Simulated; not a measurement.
**Collinear magnetic orders of GdAlNi4**

Aim: find out whether GdAlNi4 carries moments, and which collinear order costs least.

Calculated with an electronic-structure code; LDA with U = 4.8 eV on Gd f; plane-wave spin-polarised DFT, collinear, default PAW files, self-consistent single point.

## 1. Set-up

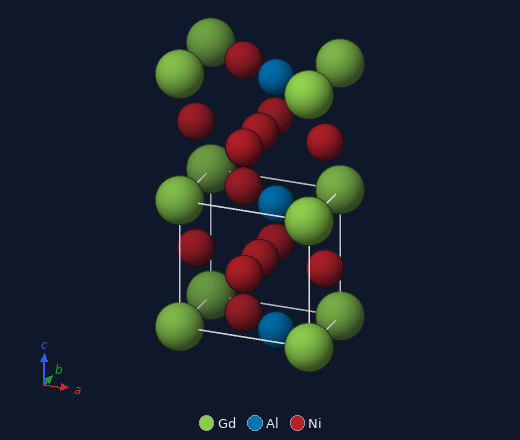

The cell as given, slightly off an axis (gadolinium green, aluminium blue, nickel red). 1×1×2 cells are drawn. Some periodic images of atoms are drawn too.

## 2. Order 1, typed as ferro +++++

The first start has every moment pointing the same way.

input.yaml reads:

```yaml
crystal:
  lattice:
    - [5.0001245144, 0.0, 0.0]
    - [-2.5000622572, 4.3302348515, 0.0]
    - [0.0, 0.0, 3.781015]
  atoms:
    - { symbol: Gd, position: [0.0, 0.0, 0.0], spin: 7.0 }
    - { symbol: Al, position: [0.66666667, 0.33333333, 0.0] }
    - { symbol: Ni, position: [0.33333333, 0.66666667, 0.0], spin: 1.0 }
    - { symbol: Ni, position: [0.497995, 0.502005, 0.5], spin: 1.0 }
    - { symbol: Ni, position: [0.497995, 0.99599, 0.5], spin: 1.0 }
    - { symbol: Ni, position: [0.00401, 0.502005, 0.5], spin: 1.0 }
magnetization:
  spin_polarized: true
kpoints:
  mp_grid: { grid: [10, 10, 12] }
hamiltonian:
  xc: lda
  hubbard:
    sites: [{ species: Gd, l: f, u_eff: 4.8 }]
    projectors: ortho-atomic
scf:
  occupations: { method: fermi_dirac, width: 0.1 }
checkpoint:
  write: ground.run
  compress: false
  write_wavefunctions: false
  write_every: 100000
```

Launch:

```bash
dft run input.yaml --threads 4 --pin off --max-ram 8192MiB --backend cpu --events-out ev --progress --plain --runs-dir out
```

Numbers of over 12 decimals in the logs are rounded to 6 here.

Output:

```text
Engine: dft, aarch64-unknown-linux-gnu
Pseudopotentials: kind: paw
Pseudopotential: Gd, paw, valence charge 18, recommended cutoff 420 eV (normal), Gd.paw
Pseudopotential: Al, paw, valence charge 3, recommended cutoff 420 eV (normal), Al.paw
Pseudopotential: Ni, paw, valence charge 18, recommended cutoff 420 eV (normal), Ni.paw
Functional definition: SPW92
  exchange = slater_x
  correlation = pw_c
Crystal: 6 atoms, lattice volume = 81.865 Å³
Basis set: ecut = 420 eV, 1627 PW (Γ)
Bands: 63, of which v1, the nominal top of the filled ones, is band 47 counted from 1 (46 counted from 0)
Symmetry: 12 space group operations
Space group: P-6m2 (ITA 187), of the structure as read, at distance tolerance 4.3e-5 Å
Magnetic group: BNS 187.209 (UNI 1439), of the structure as read, at distance tolerance 4.3e-5 Å
k-points: 98 of 1200 (time reversal used)
Non-local potential: Gd, projectors of the file, l = 0: 3, l = 1: 2, l = 2: 2, l = 3: 3
Non-local potential: Al, projectors of the file, l = 0: 2, l = 1: 2, l = 2: 1
Non-local potential: Ni, projectors of the file, l = 0: 3, l = 1: 2, l = 2: 3, l = 3: 1
PAW form: soft (Blöchl's): semilocal exchange-correlation on the pseudo side does not see the compensation charge
PAW frozen core: Gd, regenerated for the run's functional, and the local potential with it (the file was generated under x = pbe(κ = 0.804, μ = 0.219515), c = pbe(β = 0.066725))
PAW frozen core: Al, regenerated for the run's functional, and the local potential with it (the file was generated under x = pbe(κ = 0.804, μ = 0.219515), c = pbe(β = 0.066725))
PAW frozen core: Ni, regenerated for the run's functional, and the local potential with it (the file was generated under x = pbe(κ = 0.804, μ = 0.219515), c = pbe(β = 0.066725))
PAW one-centre angular grid: Gd, 590 points (default); XC on 64 Gauss nodes
PAW one-centre angular grid: Al, 110 points (default); XC on 64 Gauss nodes
PAW one-centre angular grid: Ni, 590 points (default); XC on 64 Gauss nodes
Initial density: superposition of atomic densities (chi_scale 0.1, normalization cell, long waves kept (reshape's long-wave potential 0.00 eV rms))
Starting moments: Σ|m| = 4 μB on 4 of 6 sites
Initial wavefunctions: pseudopotential atomic-orbital guess
Functional: x = slater, c = lda
iter 1 solved again at ethr=2.69e-3 eV; its pass at ethr=3.10e-3 eV (dr2=2.50e0 eV) is discarded
SCF iter   1: F=—  HF=-32735.503048 eV  |F-HF|=—  |Δ(HF+E_count)|=         —  Δρ=9.10e-2 (↑9.10e-2 ↓3.63e-2)  dr2=2.99e0  dr2_m=2.31e0  M=8.386 μB ∫|m|=8.620 μB  β_m=0.30  ethr=2.69e-3  ⟨swp⟩=1.3  Hψ=55456  notcnv=0
preconditioner: auto → Kerker (q_TF=auto, 2.787 Å⁻¹)  [metal: Δε(μ)=0.002 eV  Ē_g=9.424 eV  σ=0.100 eV  W_gap=0.00  n_scr=26 (ndim 8)  ℏωp=31.5 eV  f_vac=0.000  D(μ)=5.27/eV (n_scr^D=58)]
spin=Collinear: Kerker preconditioning applied to the charge; magnetization (m = ρ↑ − ρ↓) channel mixes plain (no charge-response kernel on spin).
SCF iter   2: F=—  HF=-32735.525284 eV  |F-HF|=—  |Δ(HF+E_count)|=   2.22e-2  Δρ=8.46e-2 (↑3.37e-2 ↓8.46e-2)  dr2=3.09e0  dr2_m=2.50e0  M=7.842 μB ∫|m|=8.052 μB  β_m=0.43  ethr=2.69e-3  ⟨swp⟩=2.1  Hψ=19426  notcnv=0
SCF iter   3: F=—  HF=-32735.812155 eV  |F-HF|=—  |Δ(HF+E_count)|=   2.87e-1  Δρ=5.35e-2 (↑5.35e-2 ↓2.63e-2)  dr2=7.69e-1  dr2_m=1.02e0  M=7.844 μB ∫|m|=8.023 μB  β_m=0.27  ethr=2.69e-3  ⟨swp⟩=2.3  Hψ=20615  notcnv=0
SCF iter   4: F=—  HF=-32735.911834 eV  |F-HF|=—  |Δ(HF+E_count)|=   9.97e-2  Δρ=2.27e-2 (↑2.27e-2 ↓2.01e-2)  dr2=2.35e-1  dr2_m=3.04e-1  M=7.453 μB ∫|m|=7.565 μB  β_m=0.52  ethr=8.27e-4  ⟨swp⟩=2.1  Hψ=18068  notcnv=0
SCF iter   5: F=—  HF=-32735.935999 eV  |F-HF|=—  |Δ(HF+E_count)|=   2.42e-2  Δρ=2.45e-2 (↑2.45e-2 ↓2.06e-2)  dr2=1.24e0  dr2_m=1.96e-2  M=7.106 μB ∫|m|=7.284 μB  β_m=0.41  ethr=2.52e-4  ⟨swp⟩=2.6  Hψ=21952  notcnv=0
SCF iter   6: F=—  HF=-32735.891084 eV  |F-HF|=—  |Δ(HF+E_count)|=   4.49e-2  Δρ=8.03e-3 (↑8.03e-3 ↓2.88e-3)  dr2=3.16e-2  dr2_m=1.54e-2  M=7.132 μB ∫|m|=7.266 μB  β_m=0.70  ethr=2.52e-4  ⟨swp⟩=2.0  Hψ=19823  notcnv=0
SCF iter   7: F=—  HF=-32735.906137 eV  |F-HF|=—  |Δ(HF+E_count)|=   1.51e-2  Δρ=5.35e-3 (↑3.22e-3 ↓5.35e-3)  dr2=4.98e-2  dr2_m=2.07e-3  M=7.028 μB ∫|m|=7.471 μB  β_m=0.69  ethr=3.40e-5  ⟨swp⟩=2.0  Hψ=21856  notcnv=0
SCF iter   8: F=—  HF=-32735.905169 eV  |F-HF|=—  |Δ(HF+E_count)|=   9.69e-4  Δρ=2.16e-3 (↑1.31e-3 ↓2.16e-3)  dr2=4.69e-3  dr2_m=1.29e-3  M=7.036 μB ∫|m|=7.468 μB  β_m=0.65  ethr=3.40e-5  ⟨swp⟩=2.2  Hψ=17347  notcnv=0
SCF iter   9: F=—  HF=-32735.905515 eV  |F-HF|=—  |Δ(HF+E_count)|=   3.46e-4  Δρ=1.48e-3 (↑1.48e-3 ↓8.42e-4)  dr2=2.92e-3  dr2_m=1.23e-4  M=7.056 μB ∫|m|=7.436 μB  β_m=0.82  ethr=5.04e-6  ⟨swp⟩=2.3  Hψ=17844  notcnv=0
[...]
Initial density: handed on by an earlier stage of this run
Starting moments: Σ|m| = 4 μB on 4 of 6 sites; this step starts from the density that it was given
[...]
SCF iter   1: F=—  HF=-32735.905355 eV  |F-HF|=—  |Δ(HF+E_count)|=         —  Δρ=1.61e-4 (↑1.61e-4 ↓1.23e-4)  dr2=5.28e-5  dr2_m=3.63e-6  M=7.062 μB ∫|m|=7.427 μB  ethr=3.26e-8  ⟨swp⟩=1.9  Hψ=89461  notcnv=0
iteration 1: the SCF starts in the orbital order of the open f shells that the search before it chose, by its bands or by converging an SCF in each of two, with that order's moments; no other order was found more than 0.2 meV higher (one found slightly lower counts as degenerate)
preconditioner: auto → Kerker (q_TF=auto, 2.787 Å⁻¹)  [metal: Δε(μ)=0.018 eV  Ē_g=9.386 eV  σ=0.100 eV  W_gap=0.04  n_scr=26 (ndim 8)  ℏωp=31.5 eV  f_vac=0.000  D(μ)=3.78/eV (n_scr^D=26)]
spin=Collinear: Kerker preconditioning applied to the charge; magnetization (m = ρ↑ − ρ↓) channel mixes plain (no charge-response kernel on spin).
SCF iter   2: F=—  HF=-32735.905763 eV  |F-HF|=—  |Δ(HF+E_count)|=         —  Δρ=1.29e-3 (↑1.29e-3 ↓1.20e-3)  dr2=4.38e-3  dr2_m=2.07e-6  M=7.063 μB ∫|m|=7.425 μB  β_m=0.30  ethr=3.26e-8  ⟨swp⟩=3.1  Hψ=24428  notcnv=0
Mixer restart at iter 2: flushing history
SCF iter   3: F=—  HF=-32735.905475 eV  |F-HF|=—  |Δ(HF+E_count)|=   2.88e-4  Δρ=7.27e-4 (↑7.27e-4 ↓6.57e-4)  dr2=8.46e-4  dr2_m=1.59e-6  M=7.061 μB ∫|m|=7.428 μB  β_m=0.25  ethr=3.26e-8  ⟨swp⟩=3.0  Hψ=25812  notcnv=0
SCF iter   4: F=—  HF=-32735.905368 eV  |F-HF|=—  |Δ(HF+E_count)|=   1.08e-4  Δρ=1.30e-4 (↑1.09e-4 ↓1.30e-4)  dr2=9.62e-5  dr2_m=2.00e-7  M=7.062 μB ∫|m|=7.427 μB  β_m=0.29  ethr=3.26e-8  ⟨swp⟩=2.0  Hψ=21845  notcnv=0
SCF iter   5: F=—  HF=-32735.905360 eV  |F-HF|=—  |Δ(HF+E_count)|=   7.63e-6  Δρ=1.58e-4 (↑1.58e-4 ↓1.17e-4)  dr2=7.69e-5  dr2_m=4.44e-7  M=7.061 μB ∫|m|=7.427 μB  β_m=0.27  ethr=3.26e-8  ⟨swp⟩=2.0  Hψ=15496  notcnv=0
SCF iter   6: F=—  HF=-32735.905350 eV  |F-HF|=—  |Δ(HF+E_count)|=   9.94e-6  Δρ=5.77e-5 (↑5.77e-5 ↓4.32e-5)  dr2=5.31e-6  dr2_m=1.72e-7  M=7.061 μB ∫|m|=7.427 μB  β_m=0.53  ethr=3.26e-8  ⟨swp⟩=2.0  Hψ=16283  notcnv=0
SCF iter   7: F=—  HF=-32735.905350 eV  |F-HF|=—  |Δ(HF+E_count)|=   2.12e-7  Δρ=3.84e-5 (↑3.84e-5 ↓2.62e-5)  dr2=2.10e-6  dr2_m=5.63e-8  M=7.061 μB ∫|m|=7.428 μB  β_m=0.62  ethr=5.70e-9  ⟨swp⟩=2.0  Hψ=15894  notcnv=0
SCF iter   8: F=—  HF=-32735.905350 eV  |F-HF|=—  |Δ(HF+E_count)|=   2.47e-7  Δρ=1.49e-5 (↑1.03e-5 ↓1.49e-5)  dr2=3.81e-7  dr2_m=7.48e-9  M=7.061 μB ∫|m|=7.428 μB  β_m=0.81  ethr=2.26e-9  ⟨swp⟩=2.2  Hψ=16177  notcnv=0
SCF iter   9: F=-32735.905350 eV  HF=-32735.905350 eV  |F-HF|=1.40e-8  |Δ(HF+E_count)|=   1.21e-8  Δρ=2.92e-6 (↑1.94e-6 ↓2.92e-6)  dr2=8.77e-9  dr2_m=2.18e-9  M=7.061 μB ∫|m|=7.428 μB  ethr=1.08e-10  ⟨swp⟩=2.0  Hψ=33895  notcnv=0
SCF 1 converged in 9 iterations: F = -32735.905350 eV  dr2 = 8.77e-9
  greatest PAW one-centre occupation: 1.001 electrons in one spin orbital (limit 2), on the Ni atom at site 2 (counted from 0), in its partial waves of l = 1
SCF converged after 20 iterations (11 of them in the search for the orbital order of the open f shells)
Magnetization: 7.0612 μB (50.0306 up, 42.9694 down)
Absolute magnetization: 7.4279 μB (∫|ρ↑−ρ↓|, with the PAW one-centre terms)
Spin contamination: 0.1911 ħ² per cell (⟨S²⟩ above its minimum at these occupations)
Per-site moments (μB) at R_I (Å): [(7.037194, 1.190815), (0.00367554, 0.985511), (-0.055900, 0.976818), (-0.040723, 0.976818), (-0.040723, 0.976818), (-0.040723, 0.976818)]
Free energy (F): -32735.905350 eV
Harris-Foulkes:  -32735.905350 eV  (|F-HF|=1.40e-8)
Internal energy: -32735.776661 eV  (E = F + TS)
E sigma→0 (E₀):  -32735.841005 eV
Entropy (-TS):   -0.128688 eV (-21.448 meV/atom)
Fermi energy:    15.875173 eV
--- Per-component energies (eV) ---
  E_band       = -1228.588849
  E_kinetic    = 1574.253678
  E_local      = -18543.639755  (includes V_loc(G=0)·N_el)
  E_nonlocal   = 2856.467656
  E_hartree    = 7922.370515
  E_xc         = -615.029483
  E_vxc        = -727.479544  (∫ρ·V_xc dr)
  E_hubbard    = 0.127176  (on-site DFT+U / exact-exchange correction)
  E_vhub       = -16.641366  (the Hubbard potential's part of the band-sum identity)
  E_paw        = -12941.446138  (= ΣΔE_a)
  E_vpaw       = -2216.281418  (= ΣTr[D̂ρ^β])
  E_aug_tail   = 0.001741  (compensation charges beyond the density's cutoff)
  E_ewald      = -12991.953283
  E_core_change = 3.071232  (= ΣΔE_core)
  E_smearing   = -0.128688  (= −TS)
  E_closure    = -0.000000  (closes the sum)
  Σ components = -32735.905350   (vs F -32735.905350, Δ=0.00e0)
Occupation matrices written to <dir>
```

It took 88 s on 4 threads of Arm Neoverse V1, shared host; peak memory 1.2 GiB; 5.6 min of CPU time.

The column dr2 measures how far the density is from self-consistency, as an energy; F and HF (Harris–Foulkes) agree once it is small.

Site moment by atom:

| atom | site moment (μB) |
| --- | --- |
| Gd1 | 7.04 |
| Al2 | 0.00 |
| Ni3 | -0.06 |
| Ni4 | -0.04 |
| Ni5 | -0.04 |
| Ni6 | -0.04 |

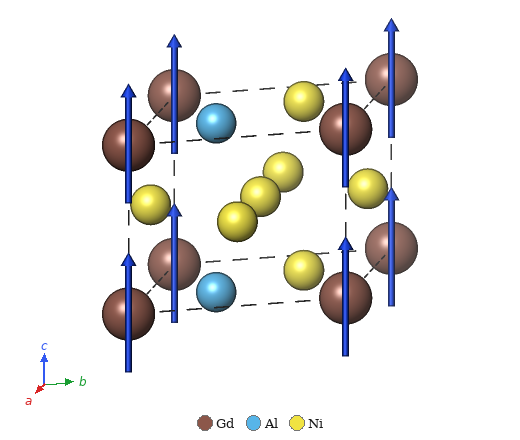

Site moment as arrows, the longest 7.04 μB. Up and down stand for the sign. Arrows give size and sign along the axis of quantisation, drawn up and down the page. Some periodic images of atoms are drawn too.

The run ends ferromagnetic, with moments up to 7.04 μB; some typed moments fell under 0.15 μB.

## 3. Order 2, typed as ferri +−+++

Opposed moments come next; the k mesh has the same density, so that energies compare.

Edit input.yaml of step 2 so:

```diff
@@ -8,3 +8,3 @@
     - { symbol: Al, position: [0.66666667, 0.33333333, 0.0] }
-    - { symbol: Ni, position: [0.33333333, 0.66666667, 0.0], spin: 1.0 }
+    - { symbol: Ni, position: [0.33333333, 0.66666667, 0.0], spin: -1.0 }
     - { symbol: Ni, position: [0.497995, 0.502005, 0.5], spin: 1.0 }
@@ -28 +28,6 @@
   write_every: 100000
+output:
+  write_density: true
+  write_potential: true
+  elf: true
+  volumetric_format: npy
```

Output:

```text
[...]
Crystal: 6 atoms, lattice volume = 81.865 Å³
Basis set: ecut = 420 eV, 1627 PW (Γ)
Bands: 63, of which v1, the nominal top of the filled ones, is band 47 counted from 1 (46 counted from 0)
Symmetry: 12 space group operations
[...]
k-points: 98 of 1200 (time reversal used)
[...]
Starting moments: Σ|m| = 4 μB on 4 of 6 sites
[...]
SCF iter  10: F=-32735.905350 eV  HF=-32735.905350 eV  |F-HF|=4.93e-9  |Δ(HF+E_count)|=   2.59e-9  Δρ=1.33e-6 (↑1.28e-6 ↓1.33e-6)  dr2=4.47e-9  dr2_m=1.23e-10  M=7.061 μB ∫|m|=7.428 μB  ethr=4.05e-11  ⟨swp⟩=1.8  Hψ=34450  notcnv=0
SCF 1 converged in 10 iterations: F = -32735.905350 eV  dr2 = 4.47e-9
[...]
SCF converged after 20 iterations (10 of them in the search for the orbital order of the open f shells)
Magnetization: 7.0612 μB (50.0306 up, 42.9694 down)
Absolute magnetization: 7.4279 μB (∫|ρ↑−ρ↓|, with the PAW one-centre terms)
[...]
Per-site moments (μB) at R_I (Å): [(7.037198, 1.190815), (0.00367583, 0.985511), (-0.055920, 0.976818), (-0.040728, 0.976818), (-0.040728, 0.976818), (-0.040728, 0.976818)]
Free energy (F): -32735.905350 eV
[...]
Internal energy: -32735.776661 eV  (E = F + TS)
E sigma→0 (E₀):  -32735.841005 eV
Entropy (-TS):   -0.128689 eV (-21.448 meV/atom)
Fermi energy:    15.875178 eV
[...]
--- Band table (eV; the first three rows and the last of 196) ---
  k-point 0 ↑: bands = [... 43 lower, 14.9568, 14.9568, 15.2734, 15.2734, 15.5273, 15.8388, 16.6765, 16.6765, ... 12 higher]
  k-point 1 ↑: bands = [... 43 lower, 14.9522, 14.9522, 15.2251, 15.2251, 15.4860, 15.8388, 16.3261, 16.6562, ... 12 higher]
  k-point 2 ↑: bands = [... 43 lower, 14.9190, 14.9190, 15.1394, 15.1394, 15.2030, 15.7429, 15.8390, 16.5667, ... 12 higher]
  k-point 97 ↓: bands = [... 43 lower, 15.7991, 16.1348, 16.9264, 18.4928, 18.5600, 18.6033, 18.6119, 18.6162, ... 12 higher]
Occupation matrices written to <dir>
```

The job ended after 89 s (4 threads; peak memory 1.2 GiB; 5.8 min of CPU time).

Site moment by atom:

| atom | site moment (μB) |
| --- | --- |
| Gd1 | 7.04 |
| Al2 | 0.00 |
| Ni3 | -0.06 |
| Ni4 | -0.04 |
| Ni5 | -0.04 |
| Ni6 | -0.04 |

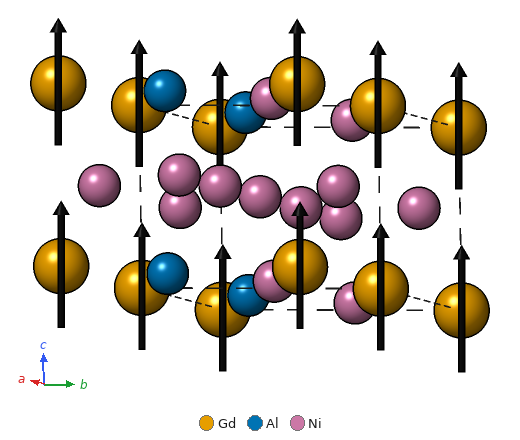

Site moment as arrows, the longest 7.04 μB. Up and down stand for the sign. Arrows give size and sign along the axis of quantisation, drawn up and down the page. 2×1×1 cells are drawn. Some periodic images of atoms are drawn too.

The run ends ferromagnetic, with moments up to 7.04 μB; some typed moments fell under 0.15 μB.

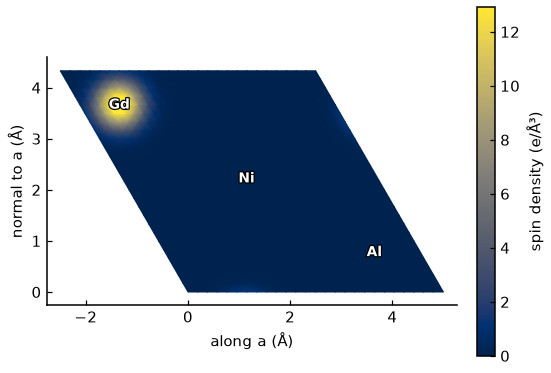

Spin density in the ab plane at fractional z = 0.000, with atoms of Gd and Al and Ni within 0.2 Å of it. The map starts off the cell's origin, so that atoms lie inside it.

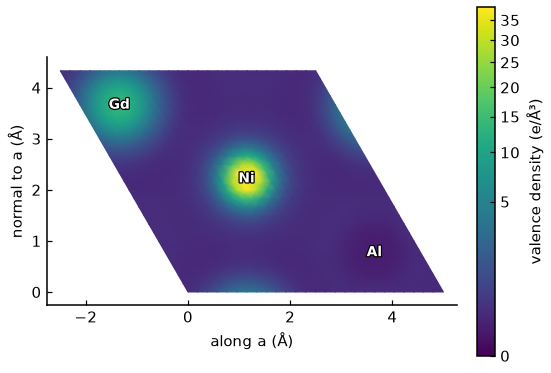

Valence density in the ab plane at fractional z = 0.000, with atoms of Gd and Al and Ni within 0.2 Å of it. It is the smooth field of the valence electrons, not physical close to the nuclei. The map starts off the cell's origin, so that atoms lie inside it. The colour scale is stretched toward low values.

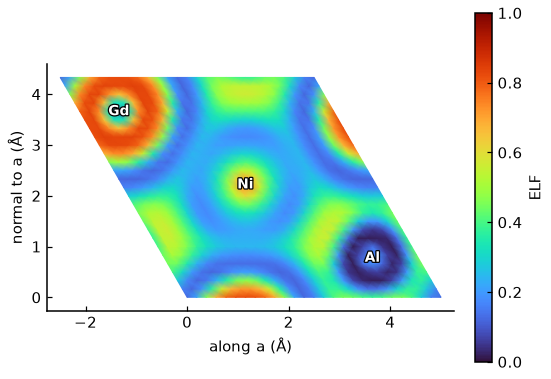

ELF in the ab plane at fractional z = 0.000, with atoms of Gd and Al and Ni within 0.2 Å of it. It is the smooth field of the valence electrons, not physical close to the nuclei. The map starts off the cell's origin, so that atoms lie inside it.

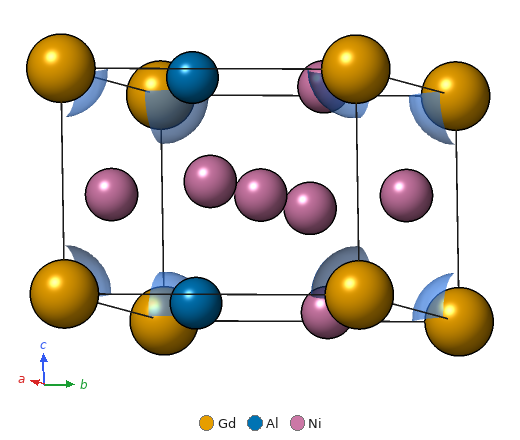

Surface of ELF = 0.76.

[end of part 1 of 2]

[Logs and program files are shortened in this print: banners, set-up blocks, solver, clock and traceback lines can be left out without a mark of their own.]

[Logs are printed without paths, hosts, clocks, repeated set-up lines and the standing remarks that a program may print on its own settings, such as how far it seeks lower states.]

[Hosts, paths, dates, database ids (printed as entryN), source tags and the programs' standing remarks are cut or masked in the printed files.]

[Where a cell is said to come from a database of computed structures, the database is the Materials Project.]
